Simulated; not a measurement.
# Run report: Ga$_{23}$Sb$_{24}$P, single-point calculation (part 1 of 2)

System: Ga$_{23}$Sb$_{24}$P (defect cell, 48 atoms in the cell).
Method: DFT PBE, scalar-relativistic, plane waves, PAW, spin-polarised.

The structure derives from a Materials Project entry.

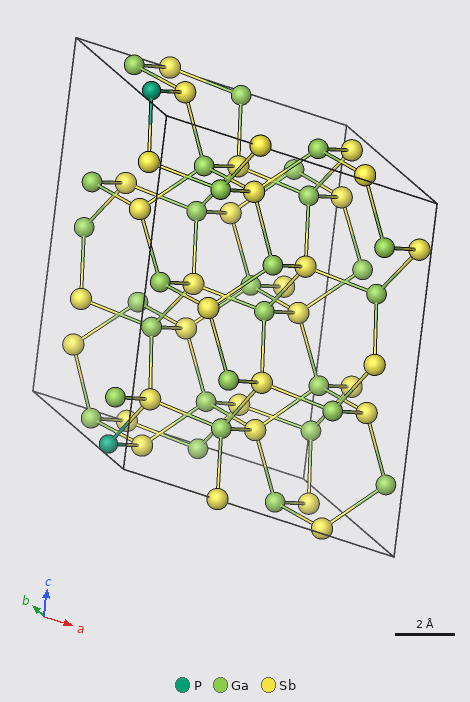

The input geometry (ball-and-stick view of the cell of the calculation, seen slightly off an axis). An atom can appear more than once, as a periodic image. Near neighbours in the periodic cell (some may lie outside the picture): P has 4 Sb at 2.62 to 2.66 Å; Ga has 4 Sb at 2.62 to 2.70 Å; Sb has 3 Ga at 2.66 to 2.70 Å and 1 P at 2.62 to 2.66 Å; Sb has 4 Ga at 2.62 to 2.69 Å.

## Results in brief

- outcome: converged
- electrons treated: 664
- free energy: −243397.9662 eV
- Fermi energy: 7.689 eV
- gap on the k-point mesh: 0.06 eV
- net moment of the cell: 0.00 μB
- integrated absolute moment: 0.00 μB
- largest force (length of the vector): 0.057 eV/Å
- hardware: 8 threads of Arm Neoverse V2, 24 GiB of memory available, shared host
- wall time: 86 s (CPU time 11 min)
- peak memory: 3.1 GiB

## Remarks

Warnings of the run: some starting moments were not kept. So coarse a mesh can miss the band edges, so the true gap of this method can be much smaller, or zero. The k-point mesh is coarse for a cell of this size, so the results may not be converged.

## Input file
```yaml
crystal:
  lattice:
    - [6.480779, -3.741679, 7.132965]
    - [-6.480779, 3.741679, 7.132965]
    - [-6.480779, -11.225038, -7.132964]
  atoms:
    - { symbol: P, position: [0.0845428507, 0.4182675058, 1.1629e-05], spin: 0.2 }
    - { symbol: Ga, position: [0.5815100467, 0.9143201439, 0.0003843888] }
    - { symbol: Ga, position: [0.7486649897, 0.5850088533, 0.8304028367] }
    - { symbol: Ga, position: [0.2542354942, 0.0840166233, 0.8360105822] }
    - { symbol: Ga, position: [0.4144804286, 0.7474079025, 0.6676156706] }
    - { symbol: Ga, position: [0.914846484, 0.255275614, 0.6665198398] }
    - { symbol: Ga, position: [0.0822925352, 0.9191992043, 0.5013922988] }
    - { symbol: Ga, position: [0.5812090775, 0.4178909677, 0.4989023453] }
    - { symbol: Ga, position: [0.7470248074, 0.080006553, 0.3326958438] }
    - { symbol: Ga, position: [0.2484835433, 0.5888108881, 0.3337731649] }
    - { symbol: Ga, position: [0.4186502963, 0.2481784517, 0.1642199374] }
    - { symbol: Ga, position: [0.9187004597, 0.7546626423, 0.1699350743] }
    - { symbol: Ga, position: [0.1585771429, 0.8307358285, -7.31005e-05] }
    - { symbol: Ga, position: [0.6727143222, 0.3345152121, -0.0001484438] }
    - { symbol: Ga, position: [0.8334967038, 0.0032541895, 0.8332699337] }
    - { symbol: Ga, position: [0.3307188736, 0.4929623355, 0.8312742619] }
    - { symbol: Ga, position: [0.5008838031, 0.1628603571, 0.6659172759] }
    - { symbol: Ga, position: [0.0015138384, 0.6682937745, 0.6653541258] }
    - { symbol: Ga, position: [0.1675762507, 0.3316455098, 0.4978417426] }
    - { symbol: Ga, position: [0.6698000375, 0.8338772756, 0.5021061994] }
    - { symbol: Ga, position: [0.8352983674, 0.4967406267, 0.334041728] }
    - { symbol: Ga, position: [0.3361699053, 0.0029906688, 0.3345523504] }
    - { symbol: Ga, position: [0.499852071, 0.6615520525, 0.1691096041] }
    - { symbol: Ga, position: [0.0006410323, 0.1701790407, 0.1665487574] }
    - { symbol: Sb, position: [0.2712152656, 0.6051505519, 0.0003147698], spin: 0.2 }
    - { symbol: Sb, position: [0.7686002296, 0.1038876068, 4.37703e-05] }
    - { symbol: Sb, position: [0.9333517978, 0.7735366935, 0.8301611572] }
    - { symbol: Sb, position: [0.4402842157, 0.2697644092, 0.8348055728] }
    - { symbol: Sb, position: [0.60304952, 0.9355542585, 0.6674774948] }
    - { symbol: Sb, position: [0.1017490679, 0.4388205429, 0.664499443] }
    - { symbol: Sb, position: [0.2692123078, 0.1041565238, 0.5000498935] }
    - { symbol: Sb, position: [0.7692159599, 0.6041434979, 0.4998310567] }
    - { symbol: Sb, position: [0.9357337977, 0.2677133012, 0.3323011861] }
    - { symbol: Sb, position: [0.4371096016, 0.7744923392, 0.3356984758] }
    - { symbol: Sb, position: [0.6060337767, 0.4347832717, 0.1652457768] }
    - { symbol: Sb, position: [0.1034400365, 0.9433698446, 0.1698157082] }
    - { symbol: Sb, position: [0.3518082782, 0.0132858259, 0.0001065813] }
    - { symbol: Sb, position: [0.8606745081, 0.5258168443, 8.11184e-05], spin: 0.2 }
    - { symbol: Sb, position: [0.0249528928, 0.1905536057, 0.8337844443], spin: 0.2 }
    - { symbol: Sb, position: [0.5197475747, 0.6824794566, 0.8352668936] }
    - { symbol: Sb, position: [0.6851887184, 0.3524458693, 0.6655440557] }
    - { symbol: Sb, position: [0.1889546189, 0.8556608338, 0.6675805369] }
    - { symbol: Sb, position: [0.3530816041, 0.5195565176, 0.4972687757] }
    - { symbol: Sb, position: [0.8559065002, 0.0225294726, 0.5029775896] }
    - { symbol: Sb, position: [0.0200096463, 0.6871101389, 0.3348311642] }
    - { symbol: Sb, position: [0.5214876498, 0.188305929, 0.3325242049] }
    - { symbol: Sb, position: [0.6849334943, 0.8470980352, 0.1652719294] }
    - { symbol: Sb, position: [0.1915301543, 0.3567353858, 0.1665135799], spin: 0.2 }
magnetization:
  spin_polarized: true
basis:
  ecutwfc: 420
  fft_grid_basis: typed
kpoints:
  mp_grid: { grid: [1, 1, 1] }
hamiltonian:
  xc: pbe
  pseudopotentials: { kind: paw }
scf:
  occupations: { method: gaussian, width: 0.05 }
output:
  forces: true
  stress: false
  eigenvalues: true
  bader: true
  write_density: true
  volumetric_format: npy
  populations: true
```

Launch command:
```bash
dft run input.yaml --threads 8 --pin off --max-ram 16384MiB --backend cpu --events-out ev --progress --plain --runs-dir out
```

## Log
```
Engine: dft, aarch64-unknown-linux-gnu
Pseudopotentials: kind: paw
Pseudopotential: P, paw, valence charge 5, recommended cutoff 420 eV (normal), P.paw
Pseudopotential: Ga, paw, valence charge 13, recommended cutoff 420 eV (normal), Ga.paw
Pseudopotential: Sb, paw, valence charge 15, recommended cutoff 420 eV (normal), Sb.paw
Functional definition: PBE
  parameter kappa = 0.804
  parameter beta = 0.06672455060314922
  exchange = pbe_x(kappa = kappa, mu = beta*pi^2/3)
  correlation = pbe_c(beta = beta)
Crystal: 48 atoms, lattice volume = 1383.738 Å³
Basis set: ecut = 420 eV, 27057 PW (Γ), exchange–correlation on 144×144×200 points (8 copies of the dense FFT grid, shifted against one another)
Bands: 399, of which v1, the nominal top of the filled ones, is band 332 counted from 1 (331 counted from 0)
Symmetry: 1 space group operations
Space group: P1 (ITA 1), of the structure as read, at distance tolerance 1.1e-4 Å
Magnetic group: BNS 1.1 (UNI 1), of the structure as read, at distance tolerance 1.1e-4 Å
k-points: 1
Non-local potential: P, projectors of the file, l = 0: 2, l = 1: 2, l = 2: 2
Non-local potential: Ga, projectors of the file, l = 0: 2, l = 1: 2, l = 2: 3, l = 3: 1
Non-local potential: Sb, projectors of the file, l = 0: 2, l = 1: 2, l = 2: 2, l = 3: 2
PAW form: soft (Blöchl's): semilocal exchange-correlation on the pseudo side does not see the compensation charge
PAW one-centre angular grid: P, 110 points (default); XC on 64 Gauss nodes
PAW one-centre angular grid: Ga, 590 points (default); XC on 64 Gauss nodes
PAW one-centre angular grid: Sb, 590 points (default); XC on 64 Gauss nodes
Initial density: superposition of atomic densities (chi_scale 0.1, normalization cell)
Starting moments: Σ|m| = 1 μB on 5 of 48 sites
Initial wavefunctions: pseudopotential atomic-orbital guess
Functional: x = pbe(κ = 0.804, μ = 0.2195149727645171), c = pbe(β = 0.06672455060314922)
iter 1 solved again at ethr=1.42e-3 eV; its pass at ethr=3.10e-3 eV (dr2=9.46e0 eV) is discarded
SCF iter   1: F=—  HF=-243399.130155 eV  |F-HF|=—  |Δ(HF+E_count)|=         —  Δρ=1.35e-2 (↑1.35e-2 ↓1.34e-2)  dr2=9.40e0  dr2_m=1.27e-1  M=0.078 μB ∫|m|=0.146 μB  β_m=0.30  ethr=1.42e-3  ⟨swp⟩=3.0  Hψ=3994  notcnv=0
preconditioner: auto → Resta (q_TF=auto, 2.414 Å⁻¹)  ε∞=3.4  [insulator: Δε(μ)=0.089 eV  Ē_g=13.209 eV  σ=0.050 eV  W_gap=0.79  n_scr=316 (ndim 8)  ℏωp=20.6 eV  f_vac=0.021  D(μ)=17.26/eV (n_scr^D=78)  ε∞_Penn≈3.4]
spin=Collinear: Resta preconditioning applied to the charge; magnetization (m = ρ↑ − ρ↓) channel mixes plain (no charge-response kernel on spin).
SCF iter   2: F=—  HF=-243398.420982 eV  |F-HF|=—  |Δ(HF+E_count)|=   7.09e-1  Δρ=1.02e-2 (↑1.01e-2 ↓1.02e-2)  dr2=4.95e0  dr2_m=6.35e-2  M=0.100 μB ∫|m|=0.144 μB  β_m=0.30  ethr=1.42e-3  ⟨swp⟩=2.0  Hψ=930  notcnv=0
SCF iter   3: F=—  HF=-243397.928260 eV  |F-HF|=—  |Δ(HF+E_count)|=   4.93e-1  Δρ=3.26e-3 (↑2.89e-3 ↓3.26e-3)  dr2=5.60e-1  dr2_m=3.16e-2  M=0.124 μB ∫|m|=0.153 μB  β_m=0.30  ethr=7.46e-4  ⟨swp⟩=3.5  Hψ=1055  notcnv=0
SCF iter   4: F=—  HF=-243397.913911 eV  |F-HF|=—  |Δ(HF+E_count)|=   1.43e-2  Δρ=1.45e-3 (↑1.35e-3 ↓1.45e-3)  dr2=6.47e-2  dr2_m=1.59e-2  M=0.093 μB ∫|m|=0.118 μB  β_m=0.30  ethr=8.43e-5  ⟨swp⟩=2.0  Hψ=1176  notcnv=0  defer=122
SCF iter   5: F=—  HF=-243397.932892 eV  |F-HF|=—  |Δ(HF+E_count)|=   1.90e-2  Δρ=1.03e-3 (↑9.91e-4 ↓1.03e-3)  dr2=2.80e-2  dr2_m=7.97e-3  M=0.080 μB ∫|m|=0.101 μB  β_m=0.30  ethr=9.75e-6  ⟨swp⟩=2.0  Hψ=808  notcnv=0  defer=122
SCF iter   6: F=—  HF=-243397.956767 eV  |F-HF|=—  |Δ(HF+E_count)|=   2.39e-2  Δρ=6.52e-4 (↑6.52e-4 ↓5.87e-4)  dr2=5.10e-3  dr2_m=4.01e-3  M=0.066 μB ∫|m|=0.083 μB  β_m=0.30  ethr=4.21e-6  ⟨swp⟩=2.0  Hψ=872  notcnv=0  defer=122
SCF iter   7: F=—  HF=-243397.963950 eV  |F-HF|=—  |Δ(HF+E_count)|=   7.18e-3  Δρ=4.19e-4 (↑4.10e-4 ↓4.19e-4)  dr2=9.05e-4  dr2_m=2.02e-3  M=0.058 μB ∫|m|=0.073 μB  β_m=0.30  ethr=7.69e-7  ⟨swp⟩=3.0  Hψ=1348  notcnv=0  defer=122
Mixer restart at iter 7: flushing history
spin-set hold released at iteration 7 (site moments contracting): the magnetisation degrees of freedom join the quasi-Newton model from the next iteration; the mixer history was flushed
SCF iter   8: F=—  HF=-243397.964564 eV  |F-HF|=—  |Δ(HF+E_count)|=   6.14e-4  Δρ=2.96e-4 (↑2.95e-4 ↓2.96e-4)  dr2=4.04e-4  dr2_m=1.02e-3  M=0.051 μB ∫|m|=0.063 μB  β_m=0.62  ethr=1.36e-7  ⟨swp⟩=3.5  Hψ=1266  notcnv=0  defer=122
SCF iter   9: F=—  HF=-243397.965677 eV  |F-HF|=—  |Δ(HF+E_count)|=   1.11e-3  Δρ=5.29e-5 (↑3.82e-5 ↓5.29e-5)  dr2=2.65e-4  dr2_m=1.53e-5  M=0.029 μB ∫|m|=0.034 μB  β_m=0.57  ethr=6.09e-8  ⟨swp⟩=3.5  Hψ=1532  notcnv=0  defer=122
SCF iter  10: F=—  HF=-243397.965768 eV  |F-HF|=—  |Δ(HF+E_count)|=   9.06e-5  Δρ=2.07e-5 (↑1.96e-5 ↓2.07e-5)  dr2=2.34e-5  dr2_m=2.30e-6  M=0.022 μB ∫|m|=0.026 μB  β_m=0.78  ethr=3.99e-8  ⟨swp⟩=2.0  Hψ=1102  notcnv=0  defer=122
SCF iter  11: F=—  HF=-243397.966229 eV  |F-HF|=—  |Δ(HF+E_count)|=   4.61e-4  Δρ=9.55e-6 (↑8.87e-6 ↓9.55e-6)  dr2=9.01e-6  dr2_m=3.76e-7  M=0.012 μB ∫|m|=0.014 μB  β_m=0.74  ethr=3.52e-9  ⟨swp⟩=3.0  Hψ=1169  notcnv=0  defer=122
SCF iter  12: F=—  HF=-243397.966238 eV  |F-HF|=—  |Δ(HF+E_count)|=   9.15e-6  Δρ=4.31e-6 (↑4.29e-6 ↓4.31e-6)  dr2=1.06e-6  dr2_m=1.20e-7  M=0.007 μB ∫|m|=0.008 μB  β_m=0.79  ethr=1.36e-9  ⟨swp⟩=2.5  Hψ=1103  notcnv=0  defer=122
SCF iter  13: F=—  HF=-243397.966239 eV  |F-HF|=—  |Δ(HF+E_count)|=   8.73e-7  Δρ=2.21e-6 (↑1.85e-6 ↓2.21e-6)  dr2=1.28e-7  dr2_m=4.07e-8  M=0.004 μB ∫|m|=0.005 μB  β_m=0.75  ethr=1.59e-10  ⟨swp⟩=3.0  Hψ=1131  notcnv=0  defer=122
SCF iter  14: F=—  HF=-243397.966239 eV  |F-HF|=—  |Δ(HF+E_count)|=   7.51e-8  Δρ=1.28e-6 (↑1.24e-6 ↓1.28e-6)  dr2=7.15e-9  dr2_m=1.90e-8  M=0.003 μB ∫|m|=0.003 μB  β_m=0.88  ethr=1.51e-11  ⟨swp⟩=13.5  Hψ=4420  notcnv=0
SCF iter  15: F=—  HF=-243397.966239 eV  |F-HF|=—  |Δ(HF+E_count)|=   6.66e-8  Δρ=6.88e-7 (↑6.88e-7 ↓6.78e-7)  dr2=8.76e-9  dr2_m=5.22e-9  M=0.001 μB ∫|m|=0.002 μB  β_m=0.93  ethr=1.08e-12  ⟨swp⟩=3.5  Hψ=1897  notcnv=0
SCF iter  16: F=—  HF=-243397.966240 eV  |F-HF|=—  |Δ(HF+E_count)|=   1.97e-8  Δρ=3.89e-7 (↑3.89e-7 ↓3.27e-7)  dr2=4.33e-9  dr2_m=1.25e-9  M=0.001 μB ∫|m|=0.001 μB  β_m=0.90  ethr=1.08e-12  ⟨swp⟩=3.5  Hψ=1898  notcnv=0
SCF iter  17: F=-243397.966240 eV  HF=-243397.966240 eV  |F-HF|=2.33e-10  |Δ(HF+E_count)|=   4.71e-9  Δρ=1.42e-7 (↑1.42e-7 ↓1.37e-7)  dr2=5.09e-10  dr2_m=1.93e-10  M=0.000 μB ∫|m|=0.000 μB  ethr=1.00e-12  ⟨swp⟩=3.0  Hψ=1820  notcnv=0
SCF 1 converged in 17 iterations: F = -243397.966240 eV  dr2 = 5.09e-10
  greatest PAW one-centre occupation: 0.996 electrons in one spin orbital (limit 2), on the Sb atom at site 38 (counted from 0), in its partial waves of l = 2
```

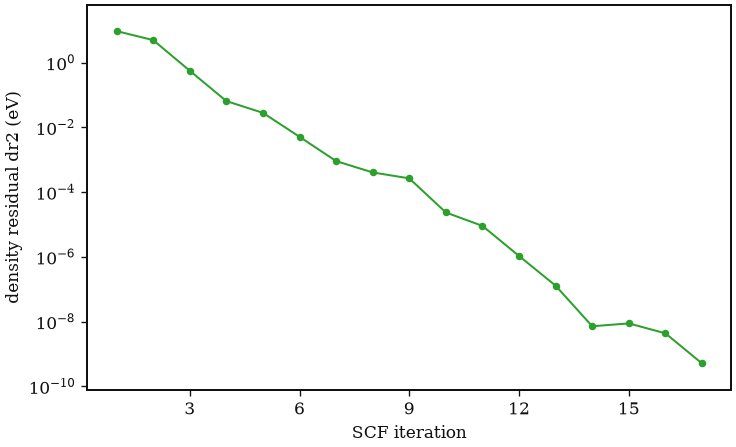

Convergence of the self-consistent field: density residual dr2 against the SCF iteration. The residual falls almost steadily, with no more than small rises.

```
WARN: the starting moments were not kept: the SCF closed with an absolute magnetisation of 3.2e-4 μB, where they sum to 1 μB in size (5 sites). That is at most 0.1 of that sum. Measured as dr2_m measures the in/out step, that magnetisation stands 5.5e-10 eV from none, at or under the dr2_threshold of 1.0e-7 eV: it is no larger than a step whose dr2_m would equal this threshold. The system may hold no moment; this SCF shows only that its start led to no more than that. To try another start: raise the starting moments (crystal.atoms[].spin, magnetization.per_species, magnetization.initial_magnetization, or on a non-collinear deck that types none of these the spinor_matrix: blocks that start its atoms; where the total moment is fixed, keep their sum and leave initial_magnetization as it is; typed ones take the place of any that the run laid by itself, positive ones on a crystal's lanthanoids without a Hubbard term where scf.initial_density.shell_occupations: [] is typed) or, if the notice of its spin-set hold's release reads "site moments contracting" or "site moments show no strong build", lengthen the hold (scf.mixing.spin_hold: { on: { confirm: 4 } }). Each may lead to a state that holds a moment. A second SCF, from the converged charge density, with the starting moments and any scf.initial_density.shell_occupations laid on it anew, would have followed, and was not run: the deck does not ask for one (magnetization.retry_lost_moments is false, the default). To let it run, set magnetization.retry_lost_moments: true and run the deck again, where that key's refused combinations let it; where memory then withholds it, that run's warning says so.
SCF converged after 17 iterations
Magnetization: 0.0003 μB (332.0001 up, 331.9999 down)
Absolute magnetization: 0.0003 μB (∫|ρ↑−ρ↓|, with the PAW one-centre terms)
Spin contamination: 0.0000 ħ² per cell (⟨S²⟩ above its minimum at these occupations)
```
